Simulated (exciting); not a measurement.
# X-ray absorption near the Cu L₃ edge of Cu₂O from the Bethe–Salpeter equation

Cuprite (Cu₂O) in the cubic space group Pn3̄m, a = 4.260 Å. The absorbing Cu atom has two O at 1.84 Å as nearest neighbours. The all-electron program exciting solved the Bethe–Salpeter equation for the Cu L₃ edge on LDA bands, with 28 empty bands on 4 × 4 × 4 k-points and a Lorentzian half width of 0.45 eV. One curve leaves out the interaction between the excited electron and the core hole.

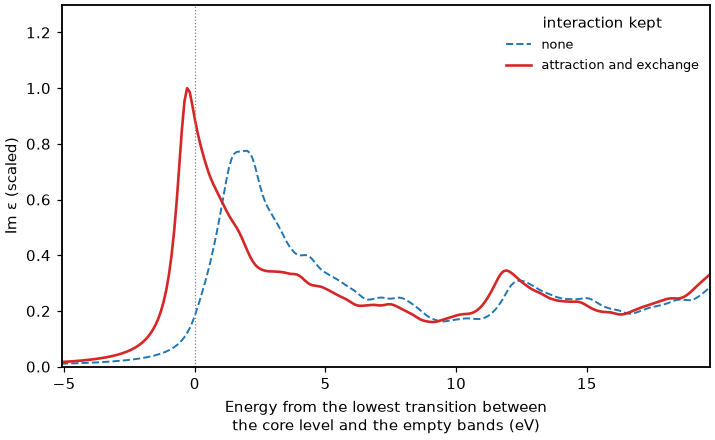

In the range drawn the curve without any interaction is highest at 2.0 eV, the one with the full interaction at −0.3 eV. Of the absorption drawn, the part below 3 eV rises from 31 to 39 %: the attraction between the electron and the hole moves weight down. The first bright line lies 0.3 eV below the plot's zero, too little on such a mesh to tell whether the core hole binds the electron. On 64 k-points such energies aren't converged. With 64 k-points the small features at higher energy aren't all real. Absolute edge energies aren't given, since Kohn–Sham levels miss them by far.

Values given without a source come from calculations.

Measured cost of this study's runs, whether or not they are used above (exciting, LDA, LAPW, Cu2O, 6 atoms, k-mesh 4×4×4), on shared hosts:

| run | empty bands | hardware | runs | wall time |
| --- | --- | --- | --- | --- |
| SCF | – | 4 MPI ranks of Arm Neoverse V2 | 2 | 1.8 to 1.9 min each |
| core-level BSE | 28 | 4 MPI ranks of Arm Neoverse V2 | 1 | 25 min |
| independent-particle core spectrum, from stored matrix elements | 28 | 4 threads of Arm Neoverse V2 | 1 | 1.5 s |

Each time is that of one step. Some steps read the files of earlier runs, which need not all be listed here.
